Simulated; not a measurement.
# ε₂ of BaHfO₃ by PBE, LDA and r²SCAN

BaHfO₃, tetragonal, space group P4mm (No. 99), a = 4.170 Å and c = 4.170 Å. The same cell was run with PBE, LDA and r²SCAN on 6 × 6 × 6 k-points, from independent transitions between the bands. The plot shows ε₂.

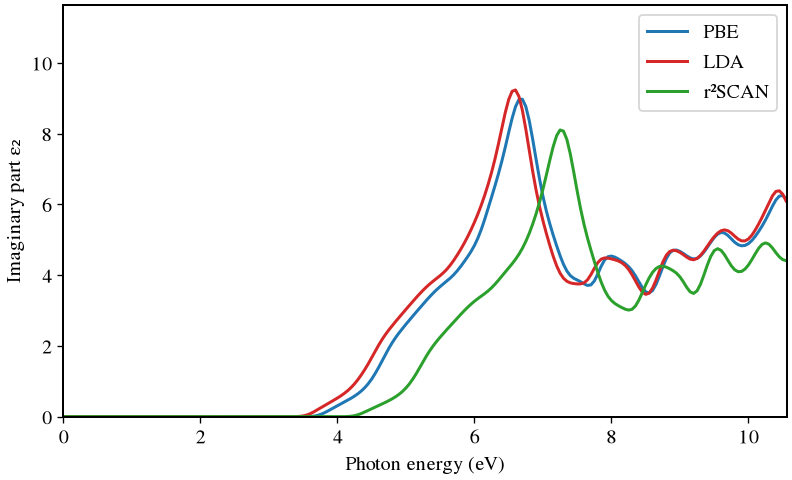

| functional | smallest vertical gap (eV) | ε∞ | one peak of ε₂ (eV) |
| --- | --- | --- | --- |
| PBE | 3.77 | 4.83 | 6.7 |
| LDA | 3.60 | 4.98 | 6.6 |
| r²SCAN | 4.32 | 4.38 | 7.3 |

r²SCAN opens the widest vertical gap, 4.32 eV, 0.72 eV more than LDA, and has the lowest ε∞. Moved up by 0.70 eV, the curve of LDA stays within 13 % of the tallest peak from that of r²SCAN. Small bumps can be left over from the k-mesh. Excitons are missing, so measured absorption is stronger near its onset. Local fields are left out. All of these functionals as a rule give too small a gap. Spin–orbit coupling, sizeable for Hf, isn't included.

The run says nothing on whether this crystal structure is the stable one.

Values given without a source come from calculations.

What the underlying runs cost (SCF and optical response, BaHfO3, 5 atoms, k-mesh 6×6×6, dense mesh 6×6×6), all on 4 threads of Arm Neoverse V2, shared host:

| level | cutoff | wall time |
| --- | --- | --- |
| PBE | 420 eV | 50 s |
| LDA | 420 eV | 50 s |
| r2SCAN | 500 eV | 67 s |
